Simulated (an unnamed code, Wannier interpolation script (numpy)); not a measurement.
# CuNi: spin Hall conductivity from Wannier functions, part 2 of 2

Aim: the intrinsic spin Hall conductivity of CuNi and its change with filling.

unnamed code; PBE, plane waves, spinors with spin–orbit coupling; Wannier interpolation.

So far. Step 2 (Self-consistent run): The moments are lost. Step 3 (Overlaps and projections): The run wrote the overlaps, projections and energies for the next step.

## (4) Interpolation on dense meshes

Level of this step: Wannier interpolation of PBE plane-wave DFT on spinors with spin-orbit coupling, norm-conserving fully relativistic potentials; rigid bands, intrinsic parts; majority spin along the axis (Wannier interpolation script (numpy)).

Now the model is summed over the zone. Several meshes show the convergence; the finer ones use the symmetry of the state to skip equivalent points.

A script picks the subspace from the projections, lowers the spread by a short descent, and takes spin and orbital operators from the orthonormalised projections. Pairs of states closer than 0.02 eV are damped in the spin and orbital sums (the key broadening serves the optics alone). Meshes are rounded to multiples of the Wannier mesh, and the results are averaged over the point group, which imposes its zeros and equalities. The tops of the windows are set anew from the energies on the Wannier mesh. The key l_leaves_out drops the listed p shells from the orbital operator. Vectors are given as (σ_yz, σ_zx, σ_xy). The axis is that of the majority spin, which the programs print as a positive magnetization (up less down electrons); the magnetic moment of electrons points against their spin, so papers that count along it give the other sign.

berry.in

```
seed = w
model = projections
fermi_energy = 18.50116
temperature = 200
threads = 2
electrons = 21
meshes = 18 18 12  36 36 24  54 54 36
reduce_mesh = true
outer_window = 9.05 66.11
frozen_window = 9.05 21.50
subspace_iterations = 15
spread_steps = 150
start = atomic
l_leaves_out = 2 5  # p shells of the metals
broadening = 0.1
bands_file = bands.tsv
path = 0 0 0  -0.5 0.5 0  -0.34748536 0.65251464 0  0.34748536 0.34748536 0  0 0 0  0 0 0.5
check_window = 1.5
```

Command:

```bash
$ python berry.py berry.in
```

The program printed:

```text
Wannier interpolation of Berry-phase quantities

 bands 92, functions 36, k-points 144 (6 6 4), neighbours 8
 states in the outer window: 52 to 74; frozen: 20 to 24
 subspace: Omega_I = 18.6136 A^2 after 15 iterations; least singular value of the projections 6.53e-02; spread descent 44 steps; share on the trial orbitals 0.9914
 total spread 30.3508 A^2
   n      centre (A)                     spread (A^2)
   1    1.2872    0.0000    2.0666     1.2217
   2    1.2872    0.0000    2.0666     1.2217
   3    1.2872    0.0000    2.0666     1.4298
   4    1.2872    0.0000    2.0666     1.4298
   5    1.2872    0.0000    2.0666     1.3854
   6    1.2872    0.0000    2.0666     1.3854
[...]
sums are averaged over 16 operations of the point group (8 with time reversal)
 Fermi level of the model for 21 electrons at 200 K: 18.4756 eV (-26 meV from the typed one)

 bands on the path within 1.5 eV of the Fermi level: miss against the run's own, r.m.s. 8.1 meV, largest 66 meV (1158 levels)
 model ready after 25 s

 anomalous Hall conductivity at the Fermi level (S/cm)
   mesh            T = 0: yz          zx          xy    |  T: yz          zx          xy       seconds   points summed
   18   18   12          0.0         0.0         0.0  |         0.0         0.0         0.0       5.8      3888
   36   36   24          0.0         0.0         0.0  |         0.0         0.0         0.0      10.6      7488
   54   54   36          0.0         0.0         0.0  |         0.0         0.0         0.0      25.1     18000
 mesh 18 18 12: spin Hall z:xy x:yz y:zx    1014.5     940.6     507.3; orbital     751.8    -263.7     292.2; Nernst   0.000   0.000   0.000
 mesh 36 36 24: spin Hall z:xy x:yz y:zx    1086.9     988.9     480.9; orbital     632.3    -204.4     252.1; Nernst   0.000   0.000   0.000
 mesh 54 54 36: spin Hall z:xy x:yz y:zx    1492.9     824.7     484.3; orbital     714.3    -489.4     278.3; Nernst   0.000   0.000   0.000
 largest part removed by the averaging on the shifted mesh 18 18 12 (noise of model and mesh): ahc 0, shc 72, ohc 606

 at the Fermi level, T = 200 K: states below 21.001, density of states 1.672 /eV a cell
[...]
plasma energies xx yy zz (eV):    5.657    5.811    4.762
[...]
spin Hall conductivity ((hbar/e) S/cm); rows current, columns field
   x         0.0        0.0        0.0
             0.0        0.0      824.7
             0.0     -852.8        0.0
   y         0.0        0.0     -454.4
             0.0        0.0        0.0
           484.3        0.0        0.0
   z         0.0     1492.9        0.0
         -1517.8        0.0        0.0
             0.0        0.0        0.0
 orbital (atom-centred) Hall conductivity ((hbar/e) S/cm); rows current, columns field
   x         0.0        0.0        0.0
             0.0        0.0     -489.4
             0.0     -257.7        0.0
   y         0.0        0.0      780.4
             0.0        0.0        0.0
           278.3        0.0        0.0
   z         0.0      714.3        0.0
          -969.4        0.0        0.0
             0.0        0.0        0.0
[...]
done after 66 s
```

Elapsed: 67 s, on 2 threads of Arm Neoverse V1, shared host; peak memory 0.77 GiB; 1.9 min of CPU time.

Counting electrons on the dense mesh moves the Fermi energy by -26 meV from the typed one; the mesh and smearing of the self-consistent run and the miss of the model all enter. All sums of the script use the moved value.

The model follows the run's bands within 1.5 eV of the Fermi energy to 8.1 meV r.m.s. and 66 meV at worst, inside the 50 and 400 meV that were set as limits.

Wannier model against the run's bands. Electronic bands along the path, in eV, zero at the Fermi level of the self-consistent run; # counts the bands kept:

```
point    #17    #18    #19    #20    #21    #22    #23    #24
    Γ  -1.14  -1.14  -0.79  -0.79  -0.28  -0.28  -0.07  -0.07
    Y  -0.36  -0.36  -0.20  -0.20   0.25   0.25   5.47   5.47
   C0  -0.98  -0.98  -0.62  -0.62   3.97   3.97   5.08   5.08
   Σ0  -0.98  -0.98  -0.62  -0.62   3.97   3.97   5.08   5.08
    Γ  -1.14  -1.14  -0.79  -0.79  -0.28  -0.28  -0.07  -0.07
    Z  -1.70  -1.70  -1.25  -1.25  -0.59  -0.59  -0.28  -0.28
```

The same for DFT:

```
point    #17    #18    #19    #20    #21    #22    #23    #24
    Γ  -1.14  -1.14  -0.79  -0.79  -0.28  -0.28  -0.07  -0.07
    Y  -0.36  -0.36  -0.20  -0.20   0.25   0.25   5.03   5.03
   C0  -0.98  -0.98  -0.62  -0.62   3.99   3.99   4.43   4.43
   Σ0  -0.98  -0.98  -0.62  -0.62   3.99   3.99   4.43   4.43
    Γ  -1.14  -1.14  -0.79  -0.79  -0.28  -0.28  -0.07  -0.07
    Z  -1.70  -1.70  -1.25  -1.25  -0.59  -0.59  -0.28  -0.28
```

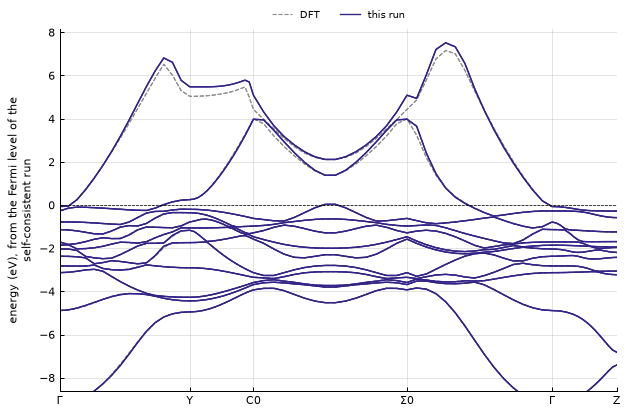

Electronic bands along the path; dashed: DFT.

On the meshes from coarse to fine the spin Hall component z:xy at 200 K reads 1014, 1087 and 1493 (hbar/e) S/cm. The last step changes it by about 27 %, so the sum is not converged.

T = 200 K, mesh [54, 54, 36]. Spin Hall conductivity against shift of the Fermi energy, zero at the neutral filling; values in (hbar/e) S/cm:

```
shift of the Fermi energy (eV)   z:xy   x:yz   y:zx
                          -1.4  -42.2    102   -162
                          -1.2  -95.6  -70.1  -75.9
                          -1.0   -164    537    286
                          -0.8    132  -71.8    242
                          -0.6   -168    513    376
                          -0.4    289   1159    421
                          -0.2    882    515    427
                           0.0   1493    825    484
                           0.2    559    542    576
                           0.4    259    320    538
                           0.6    165    243    245
                           0.8    144    176    168
                           1.0    112    134    127
                           1.2    114    113    115
                           1.4   87.3   92.9   91.5
```

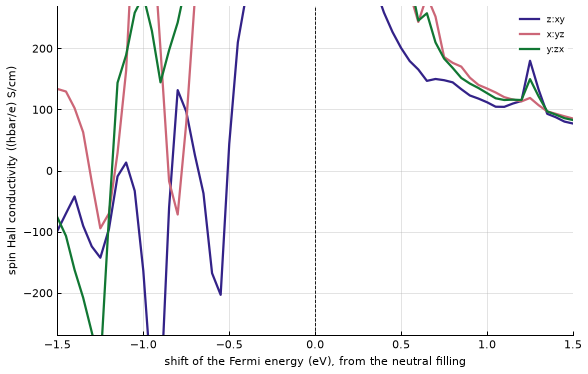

Spin Hall conductivity against shift of the Fermi energy.

Lorentzian half width 0.1 eV; sound only where both levels lie in the frozen window. Interband conductivity against photon energy:

```
photon energy (eV)  Re xx (S/cm)  Re yy (S/cm)  Re zz (S/cm)
             0.000          2222          2386          5055
             0.500          4213          4194          5940
             1.000          4284          4778          5251
             1.500          5498          5105          4554
             2.000          4798          4599          3966
             2.500          4372          3999          3700
             3.000          3946          3629          3577
             3.500          3595          3358          3312
             4.000          3167          2991          2943
             4.500          2886          2898          2827
             5.000          4243          4763          5224
             5.500          5463          5625          4709
             6.000          3320          3909          3455
```

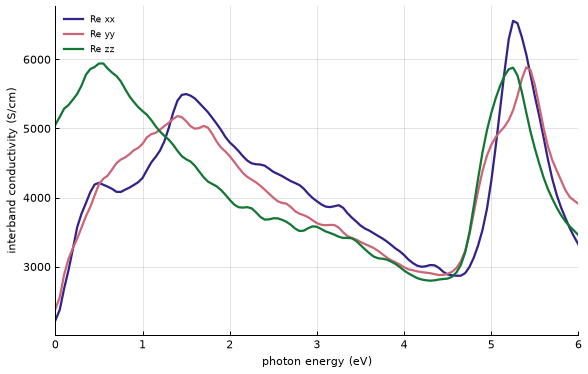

Interband conductivity against photon energy.

## (5) Summary of results

```
state                                                     : non-magnetic
spin Hall conductivity z:xy (spin:current,field) at 200 K : 1493 (hbar/e) S/cm
Wannier functions                                         : 36, miss along the path 8.1 meV r.m.s. near the Fermi energy
```

The spin Hall conductivity z:xy is 1493 (hbar/e) S/cm (in doubt, see below). Within ±1.0 eV this spin Hall component is largest in size, about 1493, with the Fermi energy shifted by 0.00 eV, and it changes sign in that range; away from zero shift the mesh wasn't checked. In doubt: the spin Hall value (not converged in the mesh). Only the intrinsic part is computed; wherever there are carriers, scattering adds side-jump and skew parts of either sign. The typed moments were lost or fell under 0.15 μB, so the values are those of a state taken as non-magnetic. The cell comes from a database of computed structures and need not be a phase that has been made.

[Logs and program files are shortened in this print: banners, set-up blocks, solver, clock and traceback lines can be left out without a mark of their own.]

[Logs are printed without paths, hosts, clocks, repeated set-up lines and the standing remarks that a program may print on its own settings, such as how far it seeks lower states.]

[Hosts, paths, dates, database ids (printed as entryN), source tags and the programs' standing remarks are cut or masked in the printed files.]

[Where a cell is said to come from a database of computed structures, the database is the Materials Project.]

[Lattice constants of own cells that a recipe calls measured were typed without a cited source.]

[This study's Quantum ESPRESSO runs used version 7.5.]
